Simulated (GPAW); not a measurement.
# Near-edge structure at the Mg K edge of Mg on a Li site in LiB, part 3 of 3

What would an atomic-resolution core-loss or X-ray measurement see at and around this defect? System: Mg on a Li site in LiB.

GPAW 26.7.0; X-ray absorption from dipole matrix elements to empty bands, plane-wave PAW LDA.

So far. Step 5 (Spectrum with XCH, Mg atom 13): Main maxima below 23 eV (height): 2.9 eV (1.68), 4.2 eV (1.64), 11.2 eV (1.87) and 20.3 eV (0.63). A K edge sees empty p states on the absorber. Step 5 (Spectrum with XCH, Mg atom 13): The total-energy difference is 1295.00 eV. The tabulated edge of the element is 1303 eV. The functional leaves an error in such absolute values: in the free atom LDA prices this hole 6.5 eV below PBE (computed apart), and PBE is itself good to a few eV.

## Step 7: Spectrum with XCH, B atom 4

The holes are 6.9 Å apart. The excited electron is kept in the cell, where it fills the lowest empty states and screens the hole. After the field has converged, empty bands are computed with the density fixed and the dipole matrix elements are summed.

The absorber has 2 B at 1.55 Å (linear; 2.3 Å from the defect atom).

Input file xas.py:

```python
import numpy as np
from ase import Atoms
from ase.parallel import parprint, paropen
from gpaw import GPAW, PW, FermiDirac, Mixer, MixerDif, setup_paths
from gpaw.test import gen
setup_paths.insert(0, '.')
gen('B', name='fch1s', xcname='LDA', corehole=(1, 0, 1), write_xml=True)
from gpaw.mpi import world
world.barrier()

atoms = Atoms('B12MgLi11',
    cell=[[0, -6.94501075, 0],
     [6.01455574, -3.47250537, 0],
     [-2.00485191, 3.47250537, 6.19076044]],
    scaled_positions=[[0.1255091, 0.1244909, 0.375],
     [0.4578243, 0.4583333, 0.375],
     [0.2916666, 0.2934802, 0.875],
     [0.7916667, 0.7921757, 0.375],
     [0.6268135, 0.6231865, 0.875],
     [0.9565198, 0.9583334, 0.875],
     [0.0327764, 0.0501146, 0.1248815],
     [0.3834479, 0.3753239, 0.1248815],
     [0.1998854, 0.2172236, 0.6251184],
     [0.7086572, 0.6994431, 0.1248815],
     [0.5505569, 0.5413428, 0.6251185],
     [0.8746761, 0.8665521, 0.6251185],
     [0.7916666, 0.4583334, 0.375],
     [0.1256761, 0.7923427, 0.3770282],
     [0.957361, 0.6240277, 0.872083],
     [0.4576573, 0.1243239, 0.3729718],
     [0.2916666, 0.9583333, 0.875],
     [0.6259723, 0.292639, 0.877917],
     [0.7046415, 0.0262375, 0.1142927],
     [0.0500804, 0.3713082, 0.1142927],
     [0.8786918, 0.1999196, 0.6357073],
     [0.3595708, 0.7167471, 0.1142927],
     [0.2237625, 0.5453585, 0.6357073],
     [0.533253, 0.8904292, 0.6357073]],
    magmoms=[0.0, 0.0, 0.0, 0.0, 0.0, 0.0, 0.0, 0.0, 0.0, 0.0, 0.0, 0.0, 0.5, 0.0, 0.0, 0.0, 0.0, 0.0, 0.0, 0.0, 0.0, 0.0, 0.0, 0.0],
    pbc=True)
atoms.calc = calc = GPAW(legacy_gpaw=True, mode=PW(450), xc='LDA', setups={3: 'fch1s'},
    kpts={'size': (3, 3, 3), 'gamma': True}, occupations=FermiDirac(0.1),
    charge=-1, mixer=MixerDif(0.05, 8, 50), maxiter=150,
    convergence={'density': 0.0001}, txt='scf.txt')
energy = atoms.get_potential_energy() + calc.get_reference_energy()
ef = calc.get_fermi_level()
out = dict(energy=energy, fermi=ef, forces=atoms.get_forces().tolist(), magmoms=atoms.get_magnetic_moments().tolist())
parprint(f'all-electron energy {energy:.4f} eV, Fermi level {ef:.4f} eV')
ev = np.array([[calc.get_eigenvalues(k, s) for k in range(len(calc.get_ibz_k_points()))] for s in range(calc.get_number_of_spins())])
out['homo'], out['lumo'], out['counts'] = ev[ev < ef].max(), ev[ev > ef].min(), sorted(set((ev < ef).sum((0, 2)).tolist()))
out['filled'] = (ev[:, 0] < ef).sum(1).tolist()

from ase.units import Ha
from gpaw.xas import dipole_matrix_elements
nb = int(calc.get_number_of_electrons() / 2) + 122
top, nb = nb, nb + 8 + nb // 12
nscf = calc.fixed_density(kpts={'size': (3, 3, 3), 'gamma': True}, nbands=nb,
    convergence={'bands': top, 'eigenstates': 1e-5}, maxiter=60, txt='nscf.txt')
cell = atoms.cell.array
ops = [cell.T @ U.T @ np.linalg.inv(cell.T) for U in nscf.wfs.kd.symmetry.op_scc]
E = np.arange(-6, 28, 0.1)
fwhm = np.interp(E, [4, 25], [0.9, 3.5])
Y, X, zero, highest = 0, 0, 1e9, 1e9
for spin in range(nscf.get_number_of_spins()):
    wfs = nscf.wfs
    A = dipole_matrix_elements(wfs.setups[3])
    eps = np.zeros((wfs.kd.nibzkpts, nb))
    d = np.zeros((3, A.shape[1], wfs.kd.nibzkpts, nb), complex)
    for kpt in wfs.kpt_u:
        if kpt.s == spin and 3 in kpt.P_ani:
            eps[kpt.k] = kpt.eps_n * Ha
            d[:, :, kpt.k] = (kpt.weight * wfs.nspins / 2) ** 0.5 * np.inner(A, kpt.P_ani[3])
    world.sum(eps)
    world.sum(d)
    T = np.einsum('amkn,bmkn->abkn', d, d.conj()).real
    T = sum(np.einsum('ai,ijkn,bj->abkn', R, T, R) for R in ops) / len(ops)
    empty = eps > ef
    zero, highest = min(zero, eps[empty].min()), min(highest, eps[:, top - 1].min())
    lines = [(eps, T, empty)] if spin == 0 else lines + [(eps, T, empty)]
for eps, T, empty in lines:
    f = np.einsum('aakn->akn', T).reshape(3, -1)
    x = eps.ravel() - zero
    w = np.interp(x, E, fwhm) / 2.35482
    g = np.exp(-0.5 * ((E[:, None] - x) / w) ** 2) / (w * (2 * np.pi) ** 0.5)
    Y = Y + (f * empty.ravel()) @ g.T
    X = X + (f * ~empty.ravel()) @ g.T
out.update(E=E.round(2).tolist(), xas=Y.tolist(), xes=X.tolist(), zero=zero, valid=highest - zero, nk=len(eps), nb=nb)
for i in range(0, len(E), 10):
    parprint(f'{E[i]:7.2f}', *(f'{v:10.3e}' for v in Y[:, i]))
import json
with paropen('out.json', 'w') as f:
    json.dump(out, f)
```

Started as:

```
> OMP_NUM_THREADS=1 mpirun -n 4 gpaw python xas.py
```

Numbers of over 12 decimals in the logs are rounded to 6 here.

What it wrote:

```text
Input parameters:
  charge: -1
  convergence: {density: 0.0001}
  kpts: {gamma: True,
         size: (3, 3, 3)}
  maxiter: 150
  mixer: {backend: pulay,
          beta: 0.05,
          method: difference,
          nmaxold: 8,
          weight: 50}
  mode: {ecut: 450.000000,
         name: pw}
  occupations: {fixmagmom: False,
                name: fermi-dirac,
                width: 0.1}
  setups: {3: fch1s}

[...]
2s:      -0.864526    -0.865247
2p:      -0.653666    -0.654690
*d:                   -0.075592
*f:                   -0.015154
-------------------------------
all-electron energy -15506.9993 eV, Fermi level 4.0603 eV
  -6.00  8.636e-59  1.808e-58  1.091e-59
  -5.00  2.346e-42  4.286e-42  2.845e-43
  -4.00  7.275e-29  1.122e-28  8.300e-30
  -3.00  2.617e-18  3.339e-18  2.740e-19
[...]
26.00  4.077e-04  4.199e-04  1.400e-03
  27.00  4.033e-04  4.108e-04  1.183e-03
[key lines of the parts left out:]
Converged after 19 iterations.
Dipole moment: (0.762529, -1.776137, -0.710013) |e|*Ang
Free energy:   -137.602336
Fermi level: 4.06032
```

Run time: 3.8 min. Hardware: 4 MPI ranks of Arm Neoverse V2, shared host; peak memory 0.66 GiB.

The B K spectrum, B atom 4, excited-electron core hole (neutral cell) (energy from the lowest empty level; intensity scaled to a mean of 1 over the first 20 eV):

```csv
E (eV),isotropic,ε ∥ x,ε ∥ y,ε ∥ z
-2.0,0.00,0.00,0.00,0.00
-0.5,0.10,0.15,0.14,0.01
1.0,0.77,1.12,1.12,0.08
2.5,1.13,1.54,1.54,0.30
4.0,1.74,2.05,2.24,0.92
5.5,1.28,1.53,1.54,0.78
7.0,1.41,1.48,1.41,1.35
8.5,1.00,0.92,0.97,1.10
10.0,0.68,0.80,0.76,0.48
11.5,0.92,0.92,0.99,0.83
13.0,0.73,0.68,0.67,0.83
14.5,0.59,0.59,0.57,0.60
16.0,0.75,0.61,0.62,1.03
17.5,1.07,0.89,0.87,1.44
19.0,1.14,1.05,0.95,1.40
20.5,1.07,0.98,0.88,1.37
22.0,0.92,0.77,0.71,1.28
23.5,0.84,0.55,0.54,1.42
```

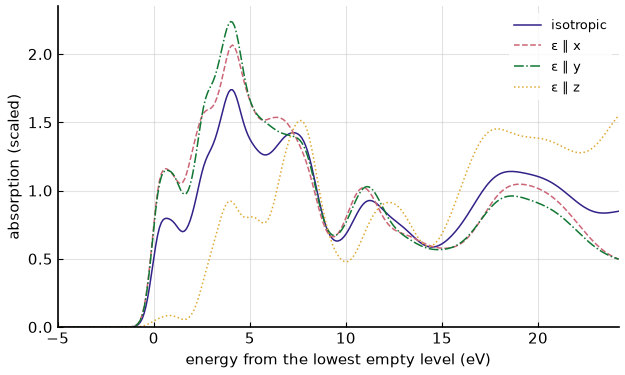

The B K edge, B atom 4, excited-electron core hole (neutral cell): main maxima at 4.0, 7.3 and 18.6 eV.

Main maxima below 23 eV (height): 0.7 eV (0.80), 4.0 eV (1.74), 7.3 eV (1.42), 11.2 eV (0.93) and 18.6 eV (1.14). 

The total-energy difference is 184.23 eV. The functional leaves an error in such absolute values: in the free atom LDA prices this hole 2.2 eV below PBE (computed apart), and PBE is itself good to a few eV.

## Step 8: Spectrum with XCH, B atom 6

The holes are 6.9 Å apart. The excited electron is kept in the cell, where it fills the lowest empty states and screens the hole. After the field has converged, empty bands are computed with the density fixed and the dipole matrix elements are summed.

The absorber has 2 B at 1.55 Å (linear; 3.9 Å from the defect atom).

Changes to xas.py since step 7:

```diff
@@ -40,3 +40,3 @@
     pbc=True)
-atoms.calc = calc = GPAW(legacy_gpaw=True, mode=PW(450), xc='LDA', setups={3: 'fch1s'},
+atoms.calc = calc = GPAW(legacy_gpaw=True, mode=PW(450), xc='LDA', setups={5: 'fch1s'},
     kpts={'size': (3, 3, 3), 'gamma': True}, occupations=FermiDirac(0.1),
@@ -65,3 +65,3 @@
     wfs = nscf.wfs
-    A = dipole_matrix_elements(wfs.setups[3])
+    A = dipole_matrix_elements(wfs.setups[5])
     eps = np.zeros((wfs.kd.nibzkpts, nb))
@@ -69,5 +69,5 @@
     for kpt in wfs.kpt_u:
-        if kpt.s == spin and 3 in kpt.P_ani:
+        if kpt.s == spin and 5 in kpt.P_ani:
             eps[kpt.k] = kpt.eps_n * Ha
-            d[:, :, kpt.k] = (kpt.weight * wfs.nspins / 2) ** 0.5 * np.inner(A, kpt.P_ani[3])
+            d[:, :, kpt.k] = (kpt.weight * wfs.nspins / 2) ** 0.5 * np.inner(A, kpt.P_ani[5])
     world.sum(eps)
```

What it wrote:

```text
Input parameters:
  charge: -1
  convergence: {density: 0.0001}
  kpts: {gamma: True,
         size: (3, 3, 3)}
  maxiter: 150
  mixer: {backend: pulay,
          beta: 0.05,
          method: difference,
          nmaxold: 8,
          weight: 50}
  mode: {ecut: 450.000000,
         name: pw}
  occupations: {fixmagmom: False,
                name: fermi-dirac,
                width: 0.1}
  setups: {5: fch1s}

[...]
2s:      -0.864526    -0.865247
2p:      -0.653666    -0.654690
*d:                   -0.075592
*f:                   -0.015154
-------------------------------
all-electron energy -15507.0767 eV, Fermi level 4.0555 eV
  -6.00  2.520e-58  2.346e-58  1.375e-59
  -5.00  5.920e-42  5.410e-42  3.154e-43
  -4.00  1.536e-28  1.363e-28  7.847e-30
  -3.00  4.529e-18  3.857e-18  2.163e-19
[...]
26.00  4.417e-04  4.448e-04  1.383e-03
  27.00  3.943e-04  4.071e-04  1.184e-03
[key lines of the parts left out:]
Converged after 19 iterations.
Dipole moment: (2.004913, -3.923920, -0.834278) |e|*Ang
Free energy:   -137.679885
Fermi level: 4.05551
```

The job ended after 3.8 min (4 MPI ranks; peak memory 0.66 GiB; 15 min of CPU time).

The B K spectrum, B atom 6, excited-electron core hole (neutral cell) (energy from the lowest empty level; intensity scaled to a mean of 1 over the first 20 eV):

```csv
E (eV),isotropic,ε ∥ x,ε ∥ y,ε ∥ z
-2.0,0.00,0.00,0.00,0.00
-0.5,0.11,0.17,0.14,0.01
1.0,0.73,0.99,1.14,0.07
2.5,0.97,1.31,1.27,0.33
4.0,1.64,2.03,2.04,0.84
5.5,1.50,1.75,1.94,0.81
7.0,1.55,1.57,1.55,1.51
8.5,1.04,1.14,1.04,0.96
10.0,0.73,0.78,0.84,0.56
11.5,1.03,1.13,1.09,0.88
13.0,0.78,0.76,0.70,0.88
14.5,0.55,0.52,0.51,0.61
16.0,0.66,0.52,0.51,0.95
17.5,0.93,0.70,0.69,1.39
19.0,1.03,0.87,0.84,1.39
20.5,1.03,0.84,0.87,1.37
22.0,0.91,0.66,0.73,1.34
23.5,0.90,0.58,0.60,1.50
```

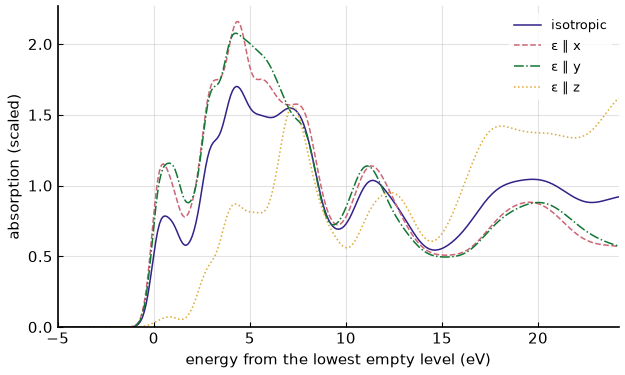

The B K edge, B atom 6, excited-electron core hole (neutral cell): main maxima at 4.3, 7.1 and 19.7 eV.

Main maxima below 23 eV (height): 0.6 eV (0.78), 4.3 eV (1.70), 7.1 eV (1.55), 11.4 eV (1.04) and 19.7 eV (1.04). 

The total-energy difference is 184.15 eV.

## Step 9: The sites side by side

```
atom                                        surroundings  onset shift (eV)  energy of the highest intensity below 16 eV
   4  2 B at 1.55 Å (linear; 2.3 Å from the defect atom)             +0.00                                          4.0
   6  2 B at 1.55 Å (linear; 3.9 Å from the defect atom)             -0.08                                          4.3
```

On one energy scale, from the first site's zero:

```csv
E (eV),atom 4,atom 6
-2.0,0.00,0.00
-1.0,0.00,0.01
0.0,0.51,0.58
1.0,0.77,0.71
2.0,0.83,0.67
3.0,1.31,1.30
4.0,1.74,1.66
5.0,1.38,1.54
6.0,1.27,1.48
7.0,1.41,1.55
8.0,1.29,1.31
9.0,0.73,0.76
10.0,0.68,0.74
11.0,0.91,1.01
12.0,0.85,0.96
13.0,0.73,0.76
14.0,0.61,0.57
15.0,0.61,0.56
16.0,0.75,0.67
17.0,0.97,0.86
18.0,1.12,0.99
19.0,1.14,1.04
20.0,1.10,1.04
21.0,1.03,0.99
22.0,0.92,0.90
23.0,0.84,0.88
24.0,0.84,0.92
```

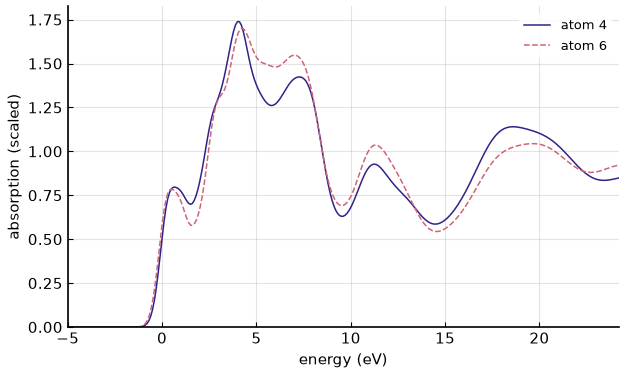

The sites' spectra.

## Step 10: Results

```
absorber and edge                                    : Mg K, atom 13 of the ground-state input (counted from 1)
surroundings                                         : 3 B at 2.32 Å (trigonal planar; the defect atom itself)
highest intensity below 16 eV                        : 11.2 eV above the zero, height 1.87
photon energy of the zero (spin-polarised hole, raw) : 1295.0 eV (LDA puts this hole about 6 eV below PBE, itself good to a few eV)
```

The Mg K edge of atom 13, with 3 B at 2.32 Å (trigonal planar; the defect atom itself), has its highest intensity of the first 16 eV at 11.2 eV above the zero, near 1306 eV in photon energy (LDA puts this hole about 6 eV below PBE, itself good to a few eV), 1.9 times the mean level of the first 20 eV (Gaussian full width 0.9 eV up to 4 eV, rising linearly to 3.5 eV at 25 eV). The B K spectra of the 2 sites differ in shape by up to 9 % r.m.s. after the best shift, and their zeros spread over 0.08 eV. At the Mg K edge of atom 13 polarisation matters most near 9.2 eV, where the curves differ by 1.6 on this scale. The hole lies in one spin channel, while the script sums the empty states of both and takes the lower zero; where the two channels are split, this blurs and shifts the curve. The starting moments shrank to 0.00 μB or less, so this is hardly a magnetic state. In so small a cell the defects form an ordered array, and no site is far from one. The mesh is coarse (0.37 Å⁻¹ between points), so small maxima may be mesh ripples. Lifetime broadening is put in by hand, and intensities beyond about 20 eV depend on it and on the partial waves; weight that the partial waves miss at high energy is lost.

[Banner, clock and machine lines of the logs are left out without a mark of their own.]

[Logs are printed without paths, hosts, clocks, repeated set-up lines and the standing remarks that a program may print on its own settings, such as how far it seeks lower states.]

[Hosts, paths, dates, database ids (printed as entryN), source tags and the programs' standing remarks are cut or masked in the printed files.]

[Lists of maxima count a maximum above −3 eV only where it reaches 4 % of the highest in the window and stands out from its surroundings by 2 % of it (1.5 % where it reaches 55 %); shoulders and weaker maxima are passed over, and of the rest the first, up to two pre-edge ones and the few strongest are named.]
